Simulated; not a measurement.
# H2O (water): BCCD(T)/6-31G(d) (spherical functions)

What is the vertical electron affinity of H2O (water) at BCCD(T)/6-31G* (spherical functions)? 

The calculation is run with an electronic-structure code.

67 further runs of the same task are left out: 1 that didn't finish, 66 set aside as unsound or not needed.

**Experimental background.**

The water molecule has been measured as vapour, isolated in solid neon, and enclosed singly in $\mathrm{C_{60}}$, where the cage alters its properties.

Infrared absorption of solid $\mathrm{H_2O@C_{60}}$ at 5 K puts the bending fundamental $\nu_2$ at $1569.2\ \mathrm{cm^{-1}}$ for ortho and $1571.0\ \mathrm{cm^{-1}}$ for para water, and the symmetric stretch $\nu_1$ at $3573.2$ and $3573.7\ \mathrm{cm^{-1}}$ respectively [2]. The antisymmetric stretch $\nu_3$, an average of two rovibrational lines, is $3659.6\ \mathrm{cm^{-1}}$ [2]. Combination bands lie at $5205.2$ ($\nu_2+\nu_3$), $6716.6$ ($2\nu_2+\nu_3$, 10 K) and $7065.8\ \mathrm{cm^{-1}}$ ($\nu_1+\nu_3$) [2]. The overtones $2\nu_2$, $3105.5\ \mathrm{cm^{-1}}$ at 10 K, and $2\nu_1$, $7027.0\ \mathrm{cm^{-1}}$, are estimates from para lines less their rotational energy [2]. Relative to free water, the cage lowers the bend and its overtone by 1.6% and the other frequencies by about 2.4% [2]. In solid neon at 6.5 K, a water band in the bending region appears at $1595.9\ \mathrm{cm^{-1}}$ [3]. Anharmonicity places the fundamentals of free water below its harmonic wavenumbers, by roughly $180\ \mathrm{cm^{-1}}$ for the stretches and $50\ \mathrm{cm^{-1}}$ for the bend, and the cage shift is additional.

The caged molecule also absorbs at $110\ \mathrm{cm^{-1}}$ through quantised motion of its centre of mass [2]. Fitted ground-state rotational constants, which absorb translation–rotation coupling, are $A=24.15\pm0.17$, $B=15.3\pm0.8$ and $C=8.48\pm0.07\ \mathrm{cm^{-1}}$ [2]. The dipole moment is $0.50\pm0.05$ D from infrared intensities, against $0.51\pm0.05$ D from earlier dielectric measurements [2]. Both are about a quarter of the free-molecule value, a reduction ascribed to the opposing dipole induced in the cage [2].

For $\mathrm{H_2{}^{17}O}$ vapour at 0.1–0.3 Pa, Lamb-dip spectroscopy gives $216698971.73\pm0.02$ MHz for the $1_{11}\leftarrow0_{00}$ line of the $(200)\leftarrow(000)$ overtone, with hyperfine structure removed [4]. This is a single rovibrational line, not the band origin. The $^{17}\mathrm{O}$ quadrupole coupling constants in the excited (200) state are $\chi_{aa}=-8.86\pm0.09$ and $\chi_{bb}=-1.86\pm0.14$ MHz, with $3\sigma$ uncertainties [4].

Electron impact gives an appearance energy of $12.6\pm0.5$ eV for $\mathrm{H_2O^+}$, measured on residual water from a copper carboxylate sample [5]. Emission from excited $\mathrm{H_2O^+}$ in high bending levels begins at $15.8\pm0.3$ eV, compared with an earlier $15.0\pm0.5$ eV [1]; these are not lowest ionisation energies.

Dissociation to $\mathrm{OH}(A\,^2\Sigma^+)$ has an emission threshold of $9.4\pm0.3$ eV, just above the thermochemical minimum, while an earlier measurement gave $9.0\pm0.3$ eV [1]. The two agree within their uncertainties. Balmer-$\alpha$ emission from the hydrogen fragment starts at $17.74\pm0.3$ eV, and emission from $\mathrm{OH^+}(A\,^3\Pi)$ at about $23.0\pm0.3$ eV [1]. The latter exceeds its thermochemical minimum by more than 1 eV, so it is better read as an onset of detectable emission than as a reaction energy.

Sources

[1] "Diagnostics of collisions between electrons and water molecules in near-ultraviolet and visible wavelengths" (2019, arXiv:1909.08878)
[2] "Infrared spectroscopy of endohedral water in C$_{60}$" (2021, arXiv:2102.06389)
[3] "Separate silicate and carbonaceous solids formed from mixed atomic and molecular species diffusing in neon ice" (2020, arXiv:2002.10728)
[4] "Hyperfine-Resolved Near-Infrared Spectra of H217O" (2021, doi:10.1021/acs.jpca.1c05681)
[5] "Electron interaction with copper(II) carboxylate compounds" (2018, doi:10.3762/bjnano.9.38)

This is context; the session makes no direct comparison.

## (1) Starting point

H2O has 3 atoms, charge 0, and is taken as a singlet. SMILES: `O`. The shape is that of a PBE0-D4/def2-TZVP optimisation.

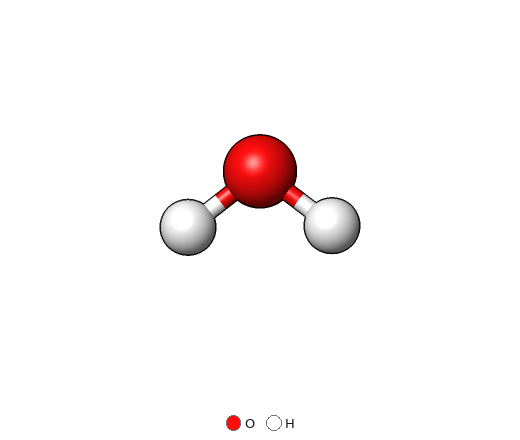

The structure, seen from a chosen angle (oxygen red, hydrogen white).

## (2) A single-point energy at BCCD(T)/6-31G(d) (spherical functions)

Input file input.yaml:

```yaml
crystal:
  periodic: [false, false, false]
  atoms:
    - {symbol: O, position_ang: [-0.302700, 0.200200, -0.140600]}
    - {symbol: H, position_ang: [0.466500, 0.548400, 0.315300]}
    - {symbol: H, position_ang: [-0.163800, -0.748600, -0.174700]}
basis:
  gaussian:
    orbitals: 6-31G_st_-spherical.json
accuracy: high
correlation:
  method: bccd_t
  frozen_orbitals: {H: 0, O: 1}
scf:
  omitted_lower_state_checks: [cluster_reference, increment]
```

The basis set 6-31G* is read from a file made from the Basis Set Exchange's data (not shown).

Launch:

```sh
$ dft run input.yaml --threads 1 --pin off --max-ram 2610MiB --events-out events.jsonl --progress --plain --runs-dir runs
```

The log of the run:

```text
Warning: RAYON_NUM_THREADS=1 ignored (pool sized by the plan → 1); use --threads N
Functional definition: HF
  name "HF"
  exchange = exact_x
  correlation = 0
these checks for a lower state are left out or cut short: cluster_reference, increment
301 factors; integrals over basis functions are off by at most 3.8e-9 eV
mean field evaluation 1: about -2066.7612 eV, gradient 2.9e1 eV
mean field evaluation 2: about -2066.7626 eV, gradient 2.9e1 eV
mean field evaluation 4: about -2068.3054 eV, gradient 1.4e0 eV
mean field evaluation 8: about -2068.3115 eV, gradient 5.7e-4 eV
mean field -2068.31148462 eV, -76.0090451078 hartree, gradient 2.1e-8 eV, S^2 0.000000; 0 other end points of the search recorded, 0 dependent functions left out
1 core orbitals not correlated: weight in the atoms' cores, before any rotation towards them, 1.000 or more for the frozen orbitals, at most 0.000 for the correlated occupied ones
reference -2068.31148462 eV, -76.0090451078 hartree; 4, 4 occupied and 13, 13 virtual orbitals, 301 factors
second order -5.02682274 eV of doubles, -0.00000000 eV of singles
cycle   1  -5.16398381 eV  change   -1.4e-1 eV  update   3.3e-2
cycle   2  -5.25926977 eV  change   -9.5e-2 eV  update   1.0e-2
cycle   3  -5.27459757 eV  change   -1.5e-2 eV  update   3.3e-3
cycle   4  -5.27489232 eV  change   -2.9e-4 eV  update   8.0e-4
cycle   5  -5.27521549 eV  change   -3.2e-4 eV  update   2.5e-4
cycle   6  -5.27519541 eV  change    2.0e-5 eV  update   8.5e-5
cycle   7  -5.27514854 eV  change    4.7e-5 eV  update   2.2e-5
cycle   8  -5.27514477 eV  change    3.8e-6 eV  update   6.1e-6
cycle   9  -5.27514412 eV  change    6.5e-7 eV  update   1.1e-6
cycle  10  -5.27514391 eV  change    2.1e-7 eV  update   2.0e-7
cycle  11  -5.27514399 eV  change   -7.4e-8 eV  update   4.3e-8
cycle  12  -5.27514393 eV  change    6.0e-8 eV  update   1.5e-8
cycle  13  -5.27514395 eV  change   -2.2e-8 eV  update   1.2e-8
cycle  14  -5.27514393 eV  change    1.7e-8 eV  update   8.0e-9
cycle  15  -5.27514343 eV  change    5.0e-7 eV  update   5.6e-8
cycle  16  -5.27514339 eV  change    4.3e-8 eV  update   1.6e-8
cycle  17  -5.27514338 eV  change    1.5e-8 eV  update   3.0e-9
cycle  18  -5.27514338 eV  change   6.1e-10 eV  update  8.9e-10
cycle  19  -5.27514337 eV  change    1.1e-9 eV  update  5.3e-10
cycle  20  -5.27514337 eV  change    1.3e-9 eV  update  3.7e-10
cycle  21  -5.27514337 eV  change    1.2e-9 eV  update  1.7e-10
cycle  22  -5.27514337 eV  change  -2.6e-10 eV  update  3.4e-11
perturbative correction -0.04987526 eV, -0.0018328820 hartree
Total energy: -2073.63650325 eV, -76.2047359332 hartree
Checks for a lower state left out: cluster_reference, increment
```

Run time: 0.38 s. Hardware: 1 thread of Arm Neoverse N1, shared host.

## (3) The doublet anion, same level

Input file molecule.yaml:

```yaml
crystal:
  periodic: [false, false, false]
  atoms:
    - symbol: O
      position_ang: [-0.302700, 0.200200, -0.140600]
    - symbol: H
      position_ang: [0.466500, 0.548400, 0.315300]
    - symbol: H
      position_ang: [-0.163800, -0.748600, -0.174700]
basis:
  gaussian:
    orbitals: 6-31G_st_-spherical.json
total_charge: -1
magnetization:
  spin_polarized: true
  initial_magnetization: 1
correlation:
  method: bccd_t
  frozen_orbitals: {H: 0, O: 1}
accuracy: high
scf:
  omitted_lower_state_checks: [cluster_reference, increment]
```

The basis set 6-31G* is read from a file made from the Basis Set Exchange's data (not shown).

Launch:

```sh
$ dft run molecule.yaml --threads 1 --pin off --max-ram 2610MiB --events-out events.jsonl --progress --plain --runs-dir runs
```

The log of the run:

```text
Warning: RAYON_NUM_THREADS=1 ignored (pool sized by the plan → 1); use --threads N
[... 4 set-up lines as earlier in the session ...]
these checks for a lower state are left out or cut short: cluster_reference, increment
303 factors; integrals over basis functions are off by at most 3.8e-9 eV
mean field evaluation 1: about -2061.8078 eV, gradient 1.4e1 eV
mean field evaluation 2: about -2061.8098 eV, gradient 1.4e1 eV
mean field evaluation 4: about -2062.7373 eV, gradient 1.5e0 eV
mean field evaluation 8: about -2062.7721 eV, gradient 6.4e-2 eV
mean field evaluation 16: about -2062.5638 eV, gradient 3.1e0 eV
mean field -2062.77219012 eV, -75.8054797898 hartree, gradient 3.0e-8 eV, S^2 0.757240; 2 other end points of the search recorded, 0 dependent functions left out
1 core orbitals not correlated: weight in the atoms' cores, before any rotation towards them, 1.000 or more for the frozen orbitals, at most 0.000 for the correlated occupied ones
reference -2062.77219012 eV, -75.8054797898 hartree; 5, 4 occupied and 12, 13 virtual orbitals, 303 factors
second order -5.28863940 eV of doubles, -0.00000000 eV of singles
cycle   1  -5.38403367 eV  change   -9.5e-2 eV  update   3.6e-2
cycle   2  -5.48543116 eV  change   -1.0e-1 eV  update   1.2e-2
cycle   3  -5.49871473 eV  change   -1.3e-2 eV  update   4.5e-3
cycle   4  -5.49797009 eV  change    7.4e-4 eV  update   1.6e-3
cycle   5  -5.49753787 eV  change    4.3e-4 eV  update   6.2e-4
cycle   6  -5.49737876 eV  change    1.6e-4 eV  update   1.9e-4
cycle   7  -5.49737305 eV  change    5.7e-6 eV  update   4.1e-5
cycle   8  -5.49737322 eV  change   -1.7e-7 eV  update   1.4e-5
cycle   9  -5.49737416 eV  change   -9.4e-7 eV  update   4.4e-6
cycle  10  -5.49737443 eV  change   -2.7e-7 eV  update   1.2e-6
cycle  11  -5.49737427 eV  change    1.6e-7 eV  update   3.8e-7
cycle  12  -5.49737415 eV  change    1.2e-7 eV  update   1.9e-7
cycle  13  -5.49737426 eV  change   -1.1e-7 eV  update   1.2e-7
cycle  14  -5.49737420 eV  change    6.5e-8 eV  update   5.9e-8
cycle  15  -5.49737424 eV  change   -4.3e-8 eV  update   2.3e-8
cycle  16  -5.49737420 eV  change    3.6e-8 eV  update   1.2e-8
cycle  17  -5.49737339 eV  change    8.1e-7 eV  update   6.1e-8
cycle  18  -5.49737340 eV  change   -6.1e-9 eV  update   1.4e-8
cycle  19  -5.49737338 eV  change    1.8e-8 eV  update   4.1e-9
cycle  20  -5.49737338 eV  change    1.6e-9 eV  update  8.9e-10
cycle  21  -5.49737338 eV  change   4.8e-10 eV  update  2.7e-10
perturbative correction -0.06345272 eV, -0.0023318444 hartree
Total energy: -2068.33301622 eV, -76.0098363796 hartree
Checks for a lower state left out: cluster_reference, increment
```

It took 0.8 s on 1 thread of Arm Neoverse N1, shared host.

## (4) What came out

Level: BCCD(T)/6-31G* (spherical functions), 1 core orbital frozen.

| quantity | value |
| --- | --- |
| singlet H2O: total energy | -76.20474 Eh |
| singlet H2O: correlation energy (1 core orbital frozen) | -195.7 mEh |
| singlet H2O: (T) correction | -1.83 mEh |
| doublet anion: total energy | -76.00984 Eh |
| doublet anion: correlation energy (1 core orbital frozen) | -204.4 mEh |
| doublet anion: (T) correction | -2.33 mEh |
| doublet anion: ⟨S²⟩ of the reference determinant | 0.757 |
| vertical electron affinity (to the doublet anion) | -5.303 eV |

What this shows: The anion lies 5.30 eV (122 kcal/mol) above the neutral: the electron isn't bound at this level, and such a value depends on the basis. Without diffuse functions anions come out too high. The triples (singlet H2O) make up 0.9 % of the correlation energy. The triples (doublet anion) make up 1.1 % of the correlation energy.
